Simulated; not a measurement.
# Ti3HN3: single-point calculation (part 1 of 2)

The run: single-point calculation of Ti3HN3 (slab, 7 atoms in the cell). Method and program: DFT PBE, scalar-relativistic, plane waves, PAW, PAW set soft_1, spin-polarised.

The structure derives from an entry of the Crystallography Open Database. Figures and captions count atoms from 1; the log counts them from 0 in places.

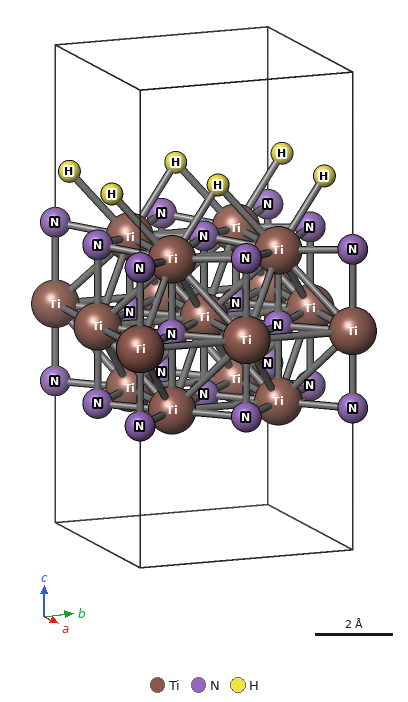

The structure (ball-and-stick view of the 2 × 2 repeat of the cell, with the vacuum cut short, seen slightly off an axis). An atom can appear more than once, as a periodic image.

Results in brief

- outcome: converged
- electrons treated: 52
- free energy: −8673.7837 eV
- work function, top face: 5.58 eV
- work function, bottom face: 2.51 eV
- Fermi energy: 2.287 eV
- gap on the k-point mesh: none (metallic)
- net moment of the cell: 0.14 μB
- integrated absolute moment: 0.15 μB
- work function (upper face): 5.58 eV
- largest force (length of the vector): 2.120 eV/Å
- hardware: 1 thread of Arm Neoverse V2, 24 GiB of memory available, shared host
- wall time: 99 s
- peak memory: 0.53 GiB

Remarks

The electronic state found may not be the lowest one. The program warns: the exchange-correlation potential is rough where the density is thin.

The input
```yaml
crystal:
  lattice:
    - [3.0028555067, 0.0, 0.0]
    - [0.0, 3.0028555067, 0.0]
    - [0.0, 0.0, 21.2584945]
  atoms:
    - { symbol: Ti, position: [0.5, 0.5, 0.1881600788] }
    - { symbol: "N", position: [0.0, 0.0, 0.1881600788] }
    - { symbol: Ti, position: [0.0, 0.0, 0.2855700768] }
    - { symbol: "N", position: [0.5, 0.5, 0.2840070063] }
    - { symbol: Ti, position: [0.5, 0.5, 0.3789118937] }
    - { symbol: "N", position: [0.0, 0.0, 0.3884797439] }
    - { symbol: H, position: [0.3333333333, 0.0, 0.4623325749], spin: 1.0 }
basis:
  ecutwfc: 420
kpoints:
  mp_grid: { grid: [9, 9, 1] }
hamiltonian:
  xc: pbe
  pseudopotentials: { kind: paw, paw: { folder: soft_1 } }
scf:
  occupations: { method: gaussian, width: 0.1 }
output:
  forces: true
  eigenvalues: true
  populations: true
  write_density: true
  write_potential: true
  elf: true
  volumetric_format: npy
magnetization:
  spin_polarized: true
efield:
  axis: 3
  dipole_correction: true
  ramp_width: 0.04
```

Launch command:
```bash
dft run input.yaml --threads 1 --pin off --max-ram 3072MiB --backend cpu --events-out ev --progress --plain --runs-dir out
```

What the program printed
```
Engine: dft, aarch64-unknown-linux-gnu
Pseudopotentials: kind: paw
Pseudopotential: Ti, paw, valence charge 12, recommended cutoff 420 eV (normal), [file]
Pseudopotential: N, paw, valence charge 5, recommended cutoff 420 eV (normal), [file]
Pseudopotential: H, paw, valence charge 1, recommended cutoff 420 eV (normal), [file]
Functional definition: PBE
  parameter kappa = 0.804
  parameter beta = 0.06672455060314922
  exchange = pbe_x(kappa = kappa, mu = beta*pi^2/3)
  correlation = pbe_c(beta = beta)
Crystal: 7 atoms, lattice volume = 191.691 Å³
Basis set: ecut = 420 eV, 3655 PW (Γ), exchange–correlation on 48×48×288 points (8 copies of the dense FFT grid, shifted against one another)
Bands: 34, of which v1, the nominal top of the filled ones, is band 26 counted from 1 (25 counted from 0)
Symmetry: 2 space group operations
k-points: 25 of 81 (time reversal used)
Non-local potential: Ti, projectors of the file, l = 0: 3, l = 1: 2, l = 2: 3, l = 3: 1
Non-local potential: N, projectors of the file, l = 0: 2, l = 1: 2, l = 2: 1
Non-local potential: H, projectors of the file, l = 0: 2, l = 1: 1
PAW form: soft (Blöchl's): semilocal exchange-correlation on the pseudo side does not see the compensation charge
PAW one-centre angular grid: Ti, 590 points (default); XC on 64 Gauss nodes
PAW one-centre angular grid: N, 110 points (default); XC on 64 Gauss nodes
PAW one-centre angular grid: H, 110 points (default); XC on 64 Gauss nodes
Initial density: superposition of atomic densities (neutral atoms: chi_scale 0, normalization atom)
Starting moments: Σ|m| = 1 μB on 1 of 7 sites
Initial wavefunctions: pseudopotential atomic-orbital guess
Functional: x = pbe(κ = 0.804, μ = 0.2195149727645171), c = pbe(β = 0.06672455060314922)
SCF iter   1: F=—  HF=-8682.362128 eV  |F-HF|=—  |Δ(HF+E_count)|=         —  Δρ=5.78e-2 (↑5.78e-2 ↓5.70e-2)  dr2=4.01e1  dr2_m=2.07e-2  M=0.810 μB ∫|m|=0.865 μB  β_m=0.30  ethr=3.10e-3  p=0.000 e·Å  D=1.66e-7 V/Å  ΔV_dip=-0.00 eV  dr2_dipole=1.28e-1  V_vac-E_F(+/−)=7.85/7.85 eV  ⟨swp⟩=8.4  Hψ=8715  notcnv=0
efield: sawtooth ramp at fractional position 0.8052 (placed from the atoms, in the widest stretch of the axis that holds none; the zero of the levels goes with the place), width 0.0400; the density the first Hamiltonian is built on has a dipole p = 0.000 e·Å; the dipole correction subtracts the counter field D = 1.66e-7 V/Å, which shifts the + side's vacuum level by -0.00 eV against the − side's; the planar-averaged density in the ramp window peaks in size at 7.4e-7 e/Å³
preconditioner: auto → LDOS  [metal: Δε(μ)=0.009 eV  Ē_g=10.325 eV  σ=0.100 eV  W_gap=0.05  n_scr=34 (ndim 8)  ℏωp=14.2 eV  f_vac=0.577  D(μ)=3.02/eV (n_scr^D=10)]
spin=Collinear: LDOS preconditioning applied to the charge; magnetization (m = ρ↑ − ρ↓) channel mixes plain (no charge-response kernel on spin).
SCF iter   2: F=—  HF=-8676.009624 eV  |F-HF|=—  |Δ(HF+E_count)|=    6.35e0  Δρ=3.07e-2 (↑3.07e-2 ↓2.97e-2)  dr2=1.21e1  dr2_m=2.52e-2  M=0.748 μB ∫|m|=0.827 μB  β_m=0.30  ethr=3.10e-3  p=-0.116 e·Å  D=-1.10e-1 V/Å  ΔV_dip=2.33 eV  dr2_dipole=4.93e-3  V_vac-E_F(+/−)=7.30/4.96 eV  ⟨swp⟩=4.8  Hψ=4678  notcnv=0  defer=108  κ⁻¹=1.0e0(r=1)
SCF iter   3: F=—  HF=-8673.853691 eV  |F-HF|=—  |Δ(HF+E_count)|=    2.16e0  Δρ=1.53e-2 (↑1.53e-2 ↓1.26e-2)  dr2=3.03e0  dr2_m=3.72e-2  M=0.652 μB ∫|m|=0.721 μB  β_m=0.30  ethr=3.10e-3  p=-0.214 e·Å  D=-2.02e-1 V/Å  ΔV_dip=4.29 eV  dr2_dipole=1.14e0  V_vac-E_F(+/−)=6.49/2.20 eV  ⟨swp⟩=6.2  Hψ=4779  notcnv=0  defer=103  κ⁻¹=2.1e-2(r=2)
SCF iter   4: F=—  HF=-8673.790170 eV  |F-HF|=—  |Δ(HF+E_count)|=   6.35e-2  Δρ=1.14e-2 (↑1.14e-2 ↓9.24e-3)  dr2=1.38e0  dr2_m=2.44e-2  M=0.625 μB ∫|m|=0.697 μB  β_m=0.30  ethr=3.10e-3  p=-0.185 e·Å  D=-1.75e-1 V/Å  ΔV_dip=3.72 eV  dr2_dipole=4.34e-1  V_vac-E_F(+/−)=6.33/2.61 eV  ⟨swp⟩=2.6  Hψ=2390  notcnv=0  defer=92  κ⁻¹=5.7e-3(r=3)
SCF iter   5: F=—  HF=-8673.704845 eV  |F-HF|=—  |Δ(HF+E_count)|=   8.53e-2  Δρ=4.41e-3 (↑4.22e-3 ↓4.41e-3)  dr2=1.02e-1  dr2_m=1.55e-2  M=0.597 μB ∫|m|=0.678 μB  β_m=0.30  ethr=2.64e-3  p=-0.121 e·Å  D=-1.15e-1 V/Å  ΔV_dip=2.44 eV  dr2_dipole=1.77e-3  V_vac-E_F(+/−)=5.43/2.99 eV  ⟨swp⟩=3.8  Hψ=2614  notcnv=0  defer=90  κ⁻¹=1.6e-4(r=4)
SCF iter   6: F=—  HF=-8673.715508 eV  |F-HF|=—  |Δ(HF+E_count)|=   1.07e-2  Δρ=3.86e-3 (↑3.29e-3 ↓3.86e-3)  dr2=5.50e-2  dr2_m=1.32e-2  M=0.568 μB ∫|m|=0.649 μB  β_m=0.30  ethr=1.95e-4  p=-0.135 e·Å  D=-1.27e-1 V/Å  ΔV_dip=2.70 eV  dr2_dipole=2.13e-3  V_vac-E_F(+/−)=5.32/2.62 eV  ⟨swp⟩=2.5  Hψ=2885  notcnv=0  defer=90  κ⁻¹=1.5e-4(r=5)
SCF iter   7: F=—  HF=-8673.729466 eV  |F-HF|=—  |Δ(HF+E_count)|=   1.40e-2  Δρ=2.89e-3 (↑2.13e-3 ↓2.89e-3)  dr2=1.33e-2  dr2_m=9.45e-3  M=0.544 μB ∫|m|=0.628 μB  β_m=0.30  ethr=1.06e-4  p=-0.133 e·Å  D=-1.25e-1 V/Å  ΔV_dip=2.66 eV  dr2_dipole=1.20e-3  V_vac-E_F(+/−)=5.32/2.66 eV  ⟨swp⟩=2.1  Hψ=2214  notcnv=0  defer=88  κ⁻¹=1.2e-5(r=6)
SCF iter   8: F=—  HF=-8673.740456 eV  |F-HF|=—  |Δ(HF+E_count)|=   1.10e-2  Δρ=2.34e-3 (↑1.87e-3 ↓2.34e-3)  dr2=5.80e-3  dr2_m=7.30e-3  M=0.519 μB ∫|m|=0.604 μB  β_m=0.30  ethr=2.55e-5  p=-0.137 e·Å  D=-1.30e-1 V/Å  ΔV_dip=2.76 eV  dr2_dipole=1.56e-3  V_vac-E_F(+/−)=5.38/2.63 eV  ⟨swp⟩=2.1  Hψ=2148  notcnv=0  defer=87  κ⁻¹=5.7e-6(r=7)
SCF iter   9: F=—  HF=-8673.748750 eV  |F-HF|=—  |Δ(HF+E_count)|=   8.29e-3  Δρ=1.97e-3 (↑1.85e-3 ↓1.97e-3)  dr2=8.11e-3  dr2_m=5.62e-3  M=0.499 μB ∫|m|=0.583 μB  β_m=1.20  ethr=1.12e-5  p=-0.141 e·Å  D=-1.33e-1 V/Å  ΔV_dip=2.83 eV  dr2_dipole=1.83e-3  V_vac-E_F(+/−)=5.45/2.62 eV  ⟨swp⟩=2.2  Hψ=2350  notcnv=0  defer=87
Mixer restart at iter 9: flushing history
spin-set hold released at iteration 9 (site moments contracting): the magnetisation degrees of freedom join the quasi-Newton model from the next iteration; the mixer history was flushed
SCF iter  10: F=—  HF=-8673.765600 eV  |F-HF|=—  |Δ(HF+E_count)|=   1.69e-2  Δρ=1.48e-3 (↑9.99e-4 ↓1.48e-3)  dr2=2.12e-2  dr2_m=2.20e-3  M=0.419 μB ∫|m|=0.499 μB  β_m=0.51  ethr=1.12e-5  p=-0.142 e·Å  D=-1.34e-1 V/Å  ΔV_dip=2.85 eV  dr2_dipole=1.01e-2  V_vac-E_F(+/−)=5.46/2.61 eV  ⟨swp⟩=3.3  Hψ=2650  notcnv=0  defer=87
density mixer auto → msr1: a metal under ldos (density of states about μ 1.49 of a free-electron gas's, 34 screened modes)
SCF iter  11: F=—  HF=-8673.766866 eV  |F-HF|=—  |Δ(HF+E_count)|=   1.27e-3  Δρ=1.35e-3 (↑9.70e-4 ↓1.35e-3)  dr2=1.06e-2  dr2_m=2.19e-3  M=0.414 μB ∫|m|=0.489 μB  β_m=0.75  ethr=1.12e-5  p=-0.145 e·Å  D=-1.37e-1 V/Å  ΔV_dip=2.91 eV  dr2_dipole=5.08e-3  V_vac-E_F(+/−)=5.48/2.57 eV  ⟨swp⟩=1.3  Hψ=1770  notcnv=0  defer=87
SCF iter  12: F=—  HF=-8673.777573 eV  |F-HF|=—  |Δ(HF+E_count)|=   1.07e-2  Δρ=9.20e-4 (↑9.20e-4 ↓6.38e-4)  dr2=2.35e-3  dr2_m=8.75e-4  M=0.325 μB ∫|m|=0.373 μB  β_m=0.81  ethr=1.12e-5  p=-0.154 e·Å  D=-1.45e-1 V/Å  ΔV_dip=3.09 eV  dr2_dipole=6.77e-4  V_vac-E_F(+/−)=5.59/2.50 eV  ⟨swp⟩=3.2  Hψ=2667  notcnv=0  defer=87
SCF iter  13: F=—  HF=-8673.782915 eV  |F-HF|=—  |Δ(HF+E_count)|=   5.34e-3  Δρ=8.58e-4 (↑8.58e-4 ↓4.87e-4)  dr2=1.52e-2  dr2_m=3.85e-4  M=0.236 μB ∫|m|=0.267 μB  β_m=0.70  ethr=4.51e-6  p=-0.157 e·Å  D=-1.48e-1 V/Å  ΔV_dip=3.14 eV  dr2_dipole=6.44e-3  V_vac-E_F(+/−)=5.63/2.49 eV  ⟨swp⟩=3.5  Hψ=3078  notcnv=0  defer=87  recentre
SCF iter  14: F=—  HF=-8673.782626 eV  |F-HF|=—  |Δ(HF+E_count)|=   2.89e-4  Δρ=4.86e-4 (↑4.86e-4 ↓3.09e-4)  dr2=1.23e-3  dr2_m=2.21e-4  M=0.232 μB ∫|m|=0.260 μB  β_m=0.95  ethr=4.51e-6  p=-0.153 e·Å  D=-1.45e-1 V/Å  ΔV_dip=3.07 eV  dr2_dipole=3.19e-4  V_vac-E_F(+/−)=5.60/2.52 eV  ⟨swp⟩=1.9  Hψ=2173  notcnv=0  defer=87
SCF iter  15: F=—  HF=-8673.783580 eV  |F-HF|=—  |Δ(HF+E_count)|=   9.54e-4  Δρ=1.86e-4 (↑1.75e-4 ↓1.86e-4)  dr2=3.15e-4  dr2_m=2.53e-5  M=0.170 μB ∫|m|=0.182 μB  β_m=0.91  ethr=2.37e-6  p=-0.153 e·Å  D=-1.45e-1 V/Å  ΔV_dip=3.07 eV  dr2_dipole=7.86e-5  V_vac-E_F(+/−)=5.59/2.52 eV  ⟨swp⟩=3.5  Hψ=2799  notcnv=0  defer=87
SCF iter  16: F=—  HF=-8673.783586 eV  |F-HF|=—  |Δ(HF+E_count)|=   5.95e-6  Δρ=8.41e-5 (↑7.18e-5 ↓8.41e-5)  dr2=4.57e-5  dr2_m=7.05e-6  M=0.161 μB ∫|m|=0.172 μB  β_m=0.95  ethr=6.05e-7  p=-0.153 e·Å  D=-1.44e-1 V/Å  ΔV_dip=3.07 eV  dr2_dipole=7.59e-6  V_vac-E_F(+/−)=5.58/2.51 eV  ⟨swp⟩=2.2  Hψ=2377  notcnv=0  defer=87
SCF iter  17: F=—  HF=-8673.783713 eV  |F-HF|=—  |Δ(HF+E_count)|=   1.27e-4  Δρ=3.51e-5 (↑3.50e-5 ↓3.51e-5)  dr2=1.03e-5  dr2_m=1.35e-6  M=0.153 μB ∫|m|=0.162 μB  β_m=0.98  ethr=8.80e-8  p=-0.153 e·Å  D=-1.44e-1 V/Å  ΔV_dip=3.07 eV  dr2_dipole=2.92e-6  V_vac-E_F(+/−)=5.58/2.51 eV  ⟨swp⟩=3.0  Hψ=2879  notcnv=0  defer=87
SCF iter  18: F=—  HF=-8673.783716 eV  |F-HF|=—  |Δ(HF+E_count)|=   2.40e-6  Δρ=2.24e-5 (↑2.24e-5 ↓1.89e-5)  dr2=7.53e-7  dr2_m=5.09e-7  M=0.148 μB ∫|m|=0.157 μB  β_m=0.99  ethr=1.98e-8  p=-0.153 e·Å  D=-1.44e-1 V/Å  ΔV_dip=3.07 eV  dr2_dipole=1.12e-9  V_vac-E_F(+/−)=5.58/2.51 eV  ⟨swp⟩=2.8  Hψ=2667  notcnv=0  defer=87
SCF iter  19: F=—  HF=-8673.783717 eV  |F-HF|=—  |Δ(HF+E_count)|=   9.42e-7  Δρ=1.03e-5 (↑8.83e-6 ↓1.03e-5)  dr2=5.73e-7  dr2_m=1.16e-7  M=0.145 μB ∫|m|=0.153 μB  β_m=0.96  ethr=1.45e-9  p=-0.153 e·Å  D=-1.44e-1 V/Å  ΔV_dip=3.07 eV  dr2_dipole=1.65e-7  V_vac-E_F(+/−)=5.58/2.51 eV  ⟨swp⟩=3.3  Hψ=3370  notcnv=0  defer=87
SCF iter  20: F=—  HF=-8673.783717 eV  |F-HF|=—  |Δ(HF+E_count)|=   2.50e-7  Δρ=4.58e-6 (↑3.45e-6 ↓4.58e-6)  dr2=8.30e-8  dr2_m=1.35e-8  M=0.143 μB ∫|m|=0.151 μB  β_m=0.91  ethr=1.92e-10  p=-0.153 e·Å  D=-1.44e-1 V/Å  ΔV_dip=3.07 eV  dr2_dipole=9.77e-9  V_vac-E_F(+/−)=5.58/2.51 eV  ⟨swp⟩=20.9  Hψ=17929  notcnv=0
SCF iter  21: F=—  HF=-8673.783717 eV  |F-HF|=—  |Δ(HF+E_count)|=   1.75e-8  Δρ=1.87e-6 (↑1.87e-6 ↓1.35e-6)  dr2=1.32e-8  dr2_m=2.76e-9  M=0.143 μB ∫|m|=0.151 μB  β_m=0.94  ethr=1.60e-10  p=-0.153 e·Å  D=-1.44e-1 V/Å  ΔV_dip=3.07 eV  dr2_dipole=1.77e-9  V_vac-E_F(+/−)=5.58/2.51 eV  ⟨swp⟩=9.9  Hψ=11191  notcnv=0
SCF iter  22: F=—  HF=-8673.783717 eV  |F-HF|=—  |Δ(HF+E_count)|=   6.40e-9  Δρ=4.99e-7 (↑4.66e-7 ↓4.99e-7)  dr2=8.53e-10  dr2_m=2.47e-10  M=0.143 μB ∫|m|=0.151 μB  β_m=0.92  ethr=2.54e-11  p=-0.153 e·Å  D=-1.44e-1 V/Å  ΔV_dip=3.07 eV  dr2_dipole=4.76e-11  V_vac-E_F(+/−)=5.58/2.51 eV  ⟨swp⟩=9.5  Hψ=10178  notcnv=0
SCF iter  23: F=-8673.783717 eV  HF=-8673.783717 eV  |F-HF|=1.22e-10  |Δ(HF+E_count)|=  7.31e-10  Δρ=2.11e-7 (↑1.82e-7 ↓2.11e-7)  dr2=2.07e-10  dr2_m=2.29e-11  M=0.143 μB ∫|m|=0.151 μB  ethr=1.64e-12  p=-0.153 e·Å  D=-1.44e-1 V/Å  ΔV_dip=3.07 eV  dr2_dipole=7.49e-12  V_vac-E_F(+/−)=5.58/2.51 eV  ⟨swp⟩=8.0  Hψ=9201  notcnv=0
SCF 1 converged in 23 iterations: F = -8673.783717 eV  dr2 = 2.07e-10
  greatest PAW one-centre occupation: 0.999 electrons in one spin orbital (limit 2), on the Ti atom at site 4 (counted from 0), in its partial waves of l = 0
```

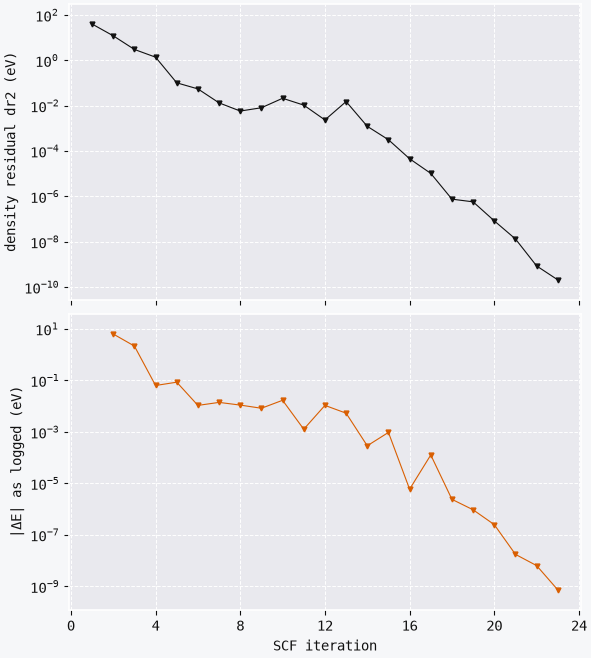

Convergence of the self-consistent field: density residual dr2 and size of the energy change against the SCF iteration. The residual falls unevenly and jumps up by a factor of two or more 2 times on the way down.
